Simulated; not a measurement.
# Monolayer 1H-TaSe₂: one map for each spin

A single sheet of 1H-TaSe₂, cut from the crystal (space group P6₃/mmc), with relaxed atoms (a = 3.460 Å in the plane). The run ends with a net moment of 0.8 μB a cell. Computed with r²SCAN (a plane-wave cutoff of 500 eV and 12 × 12 × 1 k-points). Zero is the Fermi level.

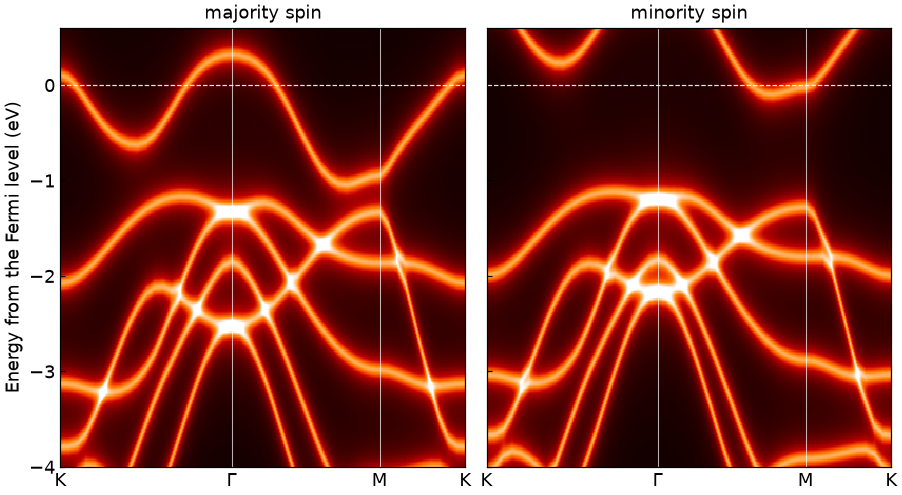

Both spins have states at or near the Fermi level along this path. The state was reached from one start with typed moments; other magnetic orders weren't compared here. r²SCAN tends to exaggerate moments in metals, and gives one to some in which none is measured. For this picture levels are drawn 160 meV wide (full width at half height), and joined by number between the computed points, so a crossing can look like a narrow gap; bright means much weight. The real material distorts into a charge-density wave below some temperature, which this small cell can't hold. Spin–orbit coupling is left out; with Ta it would split and shift some states.

Measured cost: 79 s on 2 threads of Arm Neoverse V2, shared host (SCF, states at listed k-points, fields at the nuclei and DOS, r2SCAN, spin-polarised, TaSe2, 3 atoms, k-mesh 12×12×1, cutoff 500 eV).
